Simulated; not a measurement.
## Formation energy and levels of the vacancy V_Cl in SrCl2 (Fm-3m)

Charge states of V_Cl in SrCl2 (Fm-3m), set against the band edges. Model: a cell of 24 host atoms with 1 Cl taken out.

Method: place-levels on PBE0 runs: charge-transition levels and formation energies with image-charge correction and potential alignment at the atomic sites.

In doubt: a hybrid run on one k-point (in some of the runs), which bears on gaps, levels and energies.

### Step 1. The structure

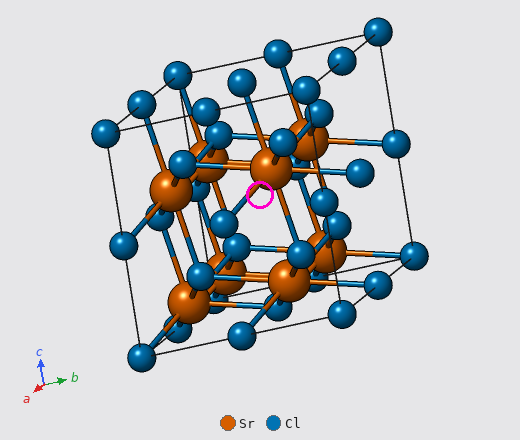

Start, viewed slightly off an axis; strontium orange, chlorine blue. A ring marks the centre wherever it is empty. Bonds to atoms that aren't drawn are left out. Some periodic images of atoms are drawn too.

The cell holds 23 atoms: 8 Sr and 15 Cl. Cell: a = 9.954 Å, b = 9.954 Å, c = 9.954 Å, α = 60.0°, β = 60.0°, γ = 60.0°. It derives from SrCl2 (space group Fm-3m). Nearest the centre at fractional (0.375, 0.375, 0.375): Sr15 at 3.05 Å, Sr9 at 3.05 Å, Sr18 at 3.05 Å, Sr21 at 3.05 Å, Cl14 at 3.52 Å, Cl5 at 3.52 Å, Cl8 at 3.52 Å, Cl11 at 3.52 Å.

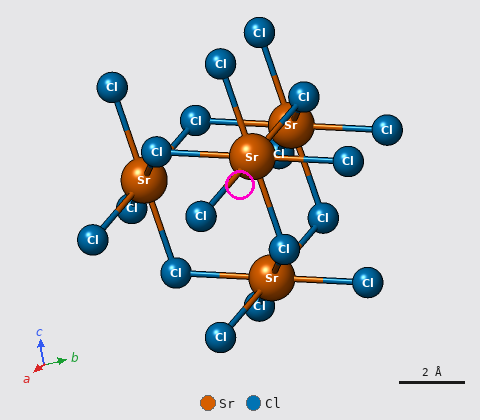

The atoms within 5 Å of the centre. A ring marks the centre wherever it is empty.

Coordinates:

```xyz
23
Lattice="0.0000 7.0388 7.0388 7.0388 0.0000 7.0388 7.0388 7.0388 0.0000" Properties=species:S:1:pos:R:3 pbc="T T T"
Sr    0.0000    0.0000    0.0000
Cl    1.7597    1.7597    1.7597
Sr    3.5194    3.5194    0.0000
Cl    8.7985    8.7985    5.2791
Cl    5.2791    5.2791    1.7597
Sr    3.5194    0.0000    3.5194
Cl    8.7985    5.2791    8.7985
Cl    5.2791    1.7597    5.2791
Sr    7.0388    3.5194    3.5194
Cl   12.3179    8.7985    8.7985
Cl    8.7985    5.2791    5.2791
Sr    0.0000    3.5194    3.5194
Cl    5.2791    8.7985    8.7985
Cl    1.7597    5.2791    5.2791
Sr    3.5194    7.0388    3.5194
Cl    8.7985   12.3179    8.7985
Cl    5.2791    8.7985    5.2791
Sr    3.5194    3.5194    7.0388
Cl    8.7985    8.7985   12.3179
Cl    5.2791    5.2791    8.7985
Sr    7.0388    7.0388    7.0388
Cl   12.3179   12.3179   12.3179
Cl    8.7985    8.7985    8.7985
```

Known beforehand: the electronic dielectric constant, 3.02, and the static one, 7.80, from a response run on this crystal (DFPT, PBEsol) at that run's own cell.

The cell's shortest repeat is 10.0 Å.

### Step 2. The runs of each charge state

Levels follow from differences of total energies between charge states.

The cell holds 1 electron more than the neutral one, with a uniform background that keeps it neutral on the whole.

One state's input; the others differ in charge, spin, start and seed, and in occupations where the table says so.

Input file qm1.ideal/input.yaml:

```yaml
crystal:
  lattice:
    - [0.0, 3.51938633, 3.51938633]
    - [3.51938633, 0.0, 3.51938633]
    - [3.51938633, 3.51938633, 0.0]
  atoms:
    - { symbol: Sr, position: [0.0, 0.0, 0.0] }
    - { symbol: Cl, position: [0.75, 0.75, 0.75] }
    - { symbol: Cl, position: [0.25, 0.25, 0.25] }
  supercell: [2, 2, 2]
  defects: [{ vacancy: 1 }]
total_charge: -1
basis:
  ecutwfc: 420
  xc_grid: 2
hamiltonian:
  xc: pbe
kpoints:
  mp_grid: { grid: [1, 1, 1] }
scf:
  occupations: { method: fermi_dirac, width: 0.01 }
  max_iter: 100
output:
  forces: true
  charged_corrections:
    epsilon: 3.02
    static_epsilon: 7.8
    defect_position: [0.375, 0.375, 0.375]
  eigenvalues: true
checkpoint:
  write: "../qm1.ideal.run"
  compress: false
  write_wavefunctions: false
  write_every: 100000
```

On the command line:

```console
> dft run input.yaml --threads 4 --pin off --max-ram 9420MiB --backend cpu --events-out ev --progress --plain --runs-dir out
```

Exact exchange opens the gap and lessens the self-interaction that spreads bound carriers; this run is a single point, since a relaxation would cost many times more.

The run of this state that the levels use, under PBE0:

Input file qm1.hyb/input.yaml:

```yaml
crystal:
  checkpoint: "../qm1.relax.run"
  host: checkpoint
total_charge: -1
basis:
  ecutwfc: 420
  xc_grid: 2
hamiltonian:
  xc: pbe0
kpoints:
  mp_grid: { grid: [1, 1, 1] }
scf:
  occupations: { method: fixed }
  max_iter: 100
output:
  forces: true
  charged_corrections:
    epsilon: 3.02
    static_epsilon: 7.8
    defect_position: [0.375, 0.375, 0.375]
  eigenvalues: true
  eigenstates: { localisation: true }
  populations: true
checkpoint:
  read: "../qm1.relax.run"
  write: "../qm1.hyb.run"
  compress: false
  write_wavefunctions: false
  write_every: 100000
```

First single points under PBE at the zone centre alone; times on 4 threads of Arm Neoverse V1, shared host:

```tsv
charge	moment (μB)	occupations	outcome	time
−1	0	fermi-dirac	converged	2.8 s
0	1	fermi-dirac	converged	5.5 s
```

Relaxations under PBE at the zone centre alone; times on 4 threads of Arm Neoverse V1, shared host:

```tsv
charge	moment (μB)	occupations	outcome	steps	largest displacement against the far atoms (Å)	time
−1	0	fixed	converged	4	0.12	6.6 s
0	1	fixed	converged	4	0.08	14 s
```

Single points under PBE0 at the zone centre alone; times on 4 threads of Arm Neoverse V1, shared host:

```tsv
charge	moment (μB)	occupations	outcome	time
−1	0	fixed	converged	22 s
0	1	fixed	converged	49 s
```

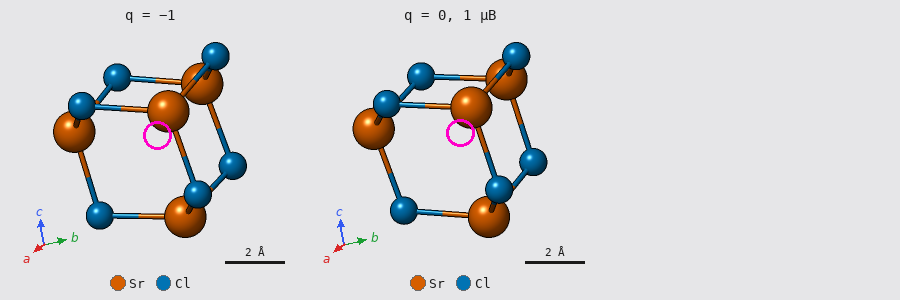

The structures near the centre after relaxation with PBE, by charge. A ring marks the centre wherever it is empty.

Distances (Å) from the ideal centre to the nearest atoms after relaxation with PBE:

```tsv
charge	moment (μB)	1.	2.	3.	4.	5.	6.
−1	0	Sr 2.93	Sr 2.93	Sr 2.94	Sr 2.96	Cl 3.53	Cl 3.53
0	1	Sr 3.06	Sr 3.06	Sr 3.06	Sr 3.07	Cl 3.43	Cl 3.43
```

### Step 3. Levels against the band edges, PBE, the zone centre alone

Input file levels.ideal.yaml:

```yaml
host:
  run: host.ideal.run
states: [qm1.ideal.run, q0_M1.ideal.run]
chemical_potentials:
  Cl:
    energy: -1079.444193
    dataset: "<sha256 of the dataset>"
```

On the command line:

```console
> dft place-levels levels.ideal.yaml -- --threads 4 --pin off --max-ram 9420MiB
```

Numbers of over 12 decimals in the logs are rounded to 6 here.

The program printed:

```text
(0/-1) 5.024 eV above the valence edge, 0.206 eV under the conduction edge
formation energy of charge 0: +4.237 eV with the Fermi level at the valence edge
formation energy of charge -1: +9.261 eV with the Fermi level at the valence edge
  edges by pbe, gap 5.230 eV; the host is sampled to repeats of 9.95 Å
[... the lines on each state left out ...]
```

Elapsed: 0.06 s, on 4 threads of Arm Neoverse V1, shared host.

Under PBE the gap is 5.23 eV, (0/−1) 5.02 eV.

### Step 4. What a wrong or other choice does

The levels are placed again with one choice changed, to see how much they rest on it.

levels.ideal.try.yaml is levels.ideal.yaml with these lines changed:

```diff
+epsilon: 1.0001
+static_epsilon: 1.0001
```

On the command line:

```console
> dft place-levels levels.ideal.try.yaml -- --threads 4 --pin off --max-ram 9420MiB
```

The program printed:

```text
(0/-1) 5.361 eV above the valence edge (+6.095 eV without the band-filling correction), in the conduction band
formation energy of charge 0: +4.237 eV with the Fermi level at the valence edge
formation energy of charge -1: +9.599 eV with the Fermi level at the valence edge
  edges by pbe, gap 5.230 eV; the host is sampled to repeats of 9.95 Å
[... the lines on each state left out ...]
```

Wall time 0.06 s (4 threads of Arm Neoverse V1, shared host).

The change: no screening of the image charge.

Levels in eV above the valence top; the changed ones are not the defect's:

```tsv
	gap (eV)	(0/−1)
changed	5.23	5.36
as set up	5.23	5.02
```

The largest shift is 0.34 eV, band-filling terms included.

### Step 5. Levels against the band edges, PBE, the zone centre alone

levels.relax.yaml is levels.ideal.try.yaml with these lines changed:

```diff
-  run: host.ideal.run
-states: [qm1.ideal.run, q0_M1.ideal.run]
+  run: host.relax.run
+states: [qm1.relax.run, q0_M1.relax.run]
-epsilon: 1.0001
-static_epsilon: 1.0001
```

On the command line:

```console
> dft place-levels levels.relax.yaml -- --threads 4 --pin off --max-ram 9420MiB
```

The program printed:

```text
(0/-1) 4.624 eV above the valence edge, 0.607 eV under the conduction edge
formation energy of charge 0: +4.192 eV with the Fermi level at the valence edge
formation energy of charge -1: +8.816 eV with the Fermi level at the valence edge
  edges by pbe, gap 5.230 eV; the host is sampled to repeats of 9.95 Å
[... the lines on each state left out ...]
```

Elapsed: 0.06 s, on 4 threads of Arm Neoverse V1, shared host.

Under PBE the gap is 5.23 eV, (0/−1) 4.62 eV.

### Step 6. Another choice

In this try the input is made faulty on purpose, to show what that does.

Another version of the file is tried.

levels.relax.try.yaml is levels.relax.yaml with these lines changed:

```diff
-  run: host.relax.run
+  run: qm1.relax.run
```

On the command line:

```console
> dft place-levels levels.relax.try.yaml -- --threads 4 --pin off --max-ram 9420MiB
```

The program printed:

```text
Error: host (qm1.relax.run): the run's cell bears a charge of -1 e: a host is neutral
```

The job ended after 0.02 s (4 threads of Arm Neoverse V1, shared host).

The change: a defect cell named as host.

No levels were formed: the file was rejected.

### Step 7. Levels against the band edges, PBE, one point at (¼, ¼, ¼)

The energy is taken again at one point at (¼, ¼, ¼), on the same structure.

qm1.quarter/input.yaml, as its differences from qm1.hyb/input.yaml of step 2:

```diff
@@ -8,5 +8,5 @@
 hamiltonian:
-  xc: pbe0
+  xc: pbe
 kpoints:
-  mp_grid: { grid: [1, 1, 1] }
+  mp_grid: { grid: [1, 1, 1], shift: [0.25, 0.25, 0.25] }
 scf:
@@ -25,3 +25,3 @@
   read: "../qm1.relax.run"
-  write: "../qm1.hyb.run"
+  write: "../qm1.quarter.run"
   compress: false
```

The job ended after 5.8 s (4 threads; peak memory 0.83 GiB; 21 s of CPU time).

levels.quarter.yaml is levels.relax.try.yaml with these lines changed:

```diff
-  run: qm1.relax.run
-states: [qm1.relax.run, q0_M1.relax.run]
+  run: host.quarter.run
+states: [qm1.quarter.run, q0_M1.quarter.run]
+geometry_from:
+  qm1.quarter.run: qm1.relax.run
+  q0_M1.quarter.run: q0_M1.relax.run
```

On the command line:

```console
> dft place-levels levels.quarter.yaml -- --threads 4 --pin off --max-ram 9420MiB
```

The program printed:

```text
(0/-1) 4.856 eV above the valence edge, 0.381 eV under the conduction edge
formation energy of charge 0: +4.349 eV with the Fermi level at the valence edge
formation energy of charge -1: +9.205 eV with the Fermi level at the valence edge
  edges by pbe, gap 5.237 eV; the host is sampled to repeats of 9.95 Å
[... the lines on each state left out ...]
```

Wall time 0.09 s (4 threads of Arm Neoverse V1, shared host).

Under PBE the gap is 5.24 eV, (0/−1) 4.86 eV.

### Step 8. Another choice

In this try the input is made faulty on purpose, to show what that does.

A choice is tested by changing it alone.

levels.quarter.try.yaml is levels.quarter.yaml with these lines changed:

```diff
+epsilon: 1.0001
+static_epsilon: 1.0001
```

On the command line:

```console
> dft place-levels levels.quarter.try.yaml -- --threads 4 --pin off --max-ram 9420MiB
```

The program printed:

```text
[...]
formation energy of charge 0: +4.349 eV with the Fermi level at the valence edge
formation energy of charge -1: +9.793 eV with the Fermi level at the valence edge
  edges by pbe, gap 5.237 eV; the host is sampled to repeats of 9.95 Å
[... the lines on each state left out ...]
```

Run time: 0.09 s. Hardware: 4 threads of Arm Neoverse V1, shared host.

The change: no screening of the image charge.

Levels in eV above the valence top; the changed ones are not the defect's:

```tsv
	gap (eV)	(0/−1)
changed	5.24	5.44
as set up	5.24	4.86
```

The largest shift is 0.59 eV, band-filling terms included.

### Step 9. Levels against the band edges, PBE, a 2×2×2 shifted mesh

The energy is taken again at a 2×2×2 shifted mesh, on the same structure.

Input file qm1.mesh/input.yaml:

```yaml
crystal:
  checkpoint: "../qm1.relax.run"
  host: checkpoint
total_charge: -1
basis:
  ecutwfc: 420
  xc_grid: 2
hamiltonian:
  xc: pbe
kpoints:
  mp_grid: { grid: [2, 2, 2], shift: [0.5, 0.5, 0.5] }
scf:
  occupations: { method: fixed }
  max_iter: 100
output:
  forces: true
  charged_corrections:
    epsilon: 3.02
    static_epsilon: 7.8
    defect_position: [0.375, 0.375, 0.375]
  eigenvalues: true
checkpoint:
  read: "../qm1.relax.run"
  write: "../qm1.mesh.run"
  compress: false
  write_wavefunctions: false
  write_every: 100000
```

The job ended after 19 s (4 threads; peak memory 1.7 GiB; 75 s of CPU time).

Input file levels.mesh.yaml:

```yaml
host:
  run: host.mesh.run
states: [qm1.mesh.run, q0_M1.mesh.run]
geometry_from:
  qm1.mesh.run: qm1.relax.run
  q0_M1.mesh.run: q0_M1.relax.run
chemical_potentials:
  Cl:
    energy: -1079.444193
    dataset: "<sha256 of the dataset>"
```

On the command line:

```console
> dft place-levels levels.mesh.yaml -- --threads 4 --pin off --max-ram 9420MiB
```

The program printed:

```text
(0/-1) 5.072 eV above the valence edge, 0.168 eV under the conduction edge
formation energy of charge 0: +4.438 eV with the Fermi level at the valence edge
formation energy of charge -1: +9.510 eV with the Fermi level at the valence edge
  edges by pbe, gap 5.240 eV; the host is sampled to repeats of 19.91 Å
[... the lines on each state left out ...]
```

The job ended after 0.09 s (4 threads).

Under PBE the gap is 5.24 eV, (0/−1) 5.07 eV.

### Step 10. Another choice

A choice is tested by changing it alone.

levels.mesh.try.yaml is levels.mesh.yaml with these lines changed:

```diff
+epsilon: 3.02
+static_epsilon: 3.02
```

On the command line:

```console
> dft place-levels levels.mesh.try.yaml -- --threads 4 --pin off --max-ram 9420MiB
```

The program printed:

```text
[...]
formation energy of charge 0: +4.438 eV with the Fermi level at the valence edge
formation energy of charge -1: +9.788 eV with the Fermi level at the valence edge
  edges by pbe, gap 5.240 eV; the host is sampled to repeats of 19.91 Å
[... the lines on each state left out ...]
```

It took 0.09 s on 4 threads of Arm Neoverse V1, shared host.

The change: the electronic dielectric constant for relaxed ions.

Levels in eV above the valence top; the changed ones are not the defect's:

```tsv
	gap (eV)	(0/−1)
changed	5.24	5.35
as set up	5.24	5.07
```

The largest shift is 0.28 eV, band-filling terms included.

### Step 11. Levels against the band edges, PBE, a 2×2×2 Γ-centred mesh

The energy is taken again at a 2×2×2 Γ-centred mesh, on the same structure.

qm1.mesh0/input.yaml, as its differences from qm1.mesh/input.yaml of step 9:

```diff
@@ -10,3 +10,3 @@
 kpoints:
-  mp_grid: { grid: [2, 2, 2], shift: [0.5, 0.5, 0.5] }
+  mp_grid: { grid: [2, 2, 2] }
 scf:
@@ -23,3 +23,3 @@
   read: "../qm1.relax.run"
-  write: "../qm1.mesh.run"
+  write: "../qm1.mesh0.run"
   compress: false
```

Run time: 15 s. Hardware: 4 threads; peak memory 2 GiB; 57 s of CPU time.

Input file levels.mesh0.yaml:

```yaml
host:
  run: host.mesh0.run
states: [qm1.mesh0.run, q0_M1.mesh0.run]
geometry_from:
  qm1.mesh0.run: qm1.relax.run
  q0_M1.mesh0.run: q0_M1.relax.run
chemical_potentials:
  Cl:
    energy: -1079.444193
    dataset: "<sha256 of the dataset>"
```

On the command line:

```console
> dft place-levels levels.mesh0.yaml -- --threads 4 --pin off --max-ram 9420MiB
```

The program printed:

```text
(0/-1) 5.083 eV above the valence edge, 0.157 eV under the conduction edge
formation energy of charge 0: +4.438 eV with the Fermi level at the valence edge
formation energy of charge -1: +9.522 eV with the Fermi level at the valence edge
  edges by pbe, gap 5.240 eV; the host is sampled to repeats of 19.91 Å
[... the lines on each state left out ...]
```

Elapsed: 0.09 s, on 4 threads.

Under PBE the gap is 5.24 eV, (0/−1) 5.08 eV.

### Step 12. Another choice

Another version of the file is tried.

levels.mesh0.try.yaml is levels.mesh0.yaml with these lines changed:

```diff
+defect_position:
+  qm1.mesh0.run: [0.675, 0.675, 0.675]
```

On the command line:

```console
> dft place-levels levels.mesh0.try.yaml -- --threads 4 --pin off --max-ram 9420MiB
```

The program printed:

```text
Error: states: the alignment at the far atoms does not stand for every charged run (states[0] (qm1.mesh0.run): no potential alignment: what the cell's atoms and the host's sites leave over but for strayed atoms and the sites that these left (strays included: [...]
```

It took 0.09 s on 4 threads of Arm Neoverse V1, shared host.

The change: the charge placed away from the defect.

The command refused this file.

### Step 13. Placing the levels, PBE, a 3×3×3 Γ-centred mesh

The energy is taken again at a 3×3×3 Γ-centred mesh, on the same structure.

qm1.mesh3/input.yaml, as its differences from qm1.mesh0/input.yaml of step 11:

```diff
@@ -10,3 +10,3 @@
 kpoints:
-  mp_grid: { grid: [2, 2, 2] }
+  mp_grid: { grid: [3, 3, 3] }
 scf:
@@ -23,3 +23,3 @@
   read: "../qm1.relax.run"
-  write: "../qm1.mesh0.run"
+  write: "../qm1.mesh3.run"
   compress: false
```

It took 58 s on 4 threads; peak memory 2.2 GiB.

Input file levels.mesh3.yaml:

```yaml
host:
  run: host.mesh3.run
states: [qm1.mesh3.run, q0_M1.mesh3.run]
geometry_from:
  qm1.mesh3.run: qm1.relax.run
  q0_M1.mesh3.run: q0_M1.relax.run
chemical_potentials:
  Cl:
    energy: -1079.444193
    dataset: "<sha256 of the dataset>"
```

On the command line:

```console
> dft place-levels levels.mesh3.yaml -- --threads 4 --pin off --max-ram 9420MiB
```

The program printed:

```text
(0/-1) 5.072 eV above the valence edge, 0.168 eV under the conduction edge
formation energy of charge 0: +4.438 eV with the Fermi level at the valence edge
formation energy of charge -1: +9.510 eV with the Fermi level at the valence edge
  edges by pbe, gap 5.240 eV; the host is sampled to repeats of 29.86 Å
[... the lines on each state left out ...]
```

The job ended after 0.1 s (4 threads).

Under PBE the gap is 5.24 eV, (0/−1) 5.07 eV.

[end of part 1 of 2]

[Logs are printed without paths, hosts, clocks, repeated set-up lines and the standing remarks that a program may print on its own settings, such as how far it seeks lower states.]

[Hosts, paths, dates, database ids (printed as entryN), source tags and the programs' standing remarks are cut or masked in the printed files.]

[Where a table of states has a column of steps, it counts the stored structures, which are thinned; the runs took as many ionic steps or more.]

[A defect's name tells the site on which it was built; relaxed atoms can leave that site.]

[For some hosts the program warned that the k-mesh of the response run may be too coarse for force constants and the static dielectric constant; such warnings are not shown here.]
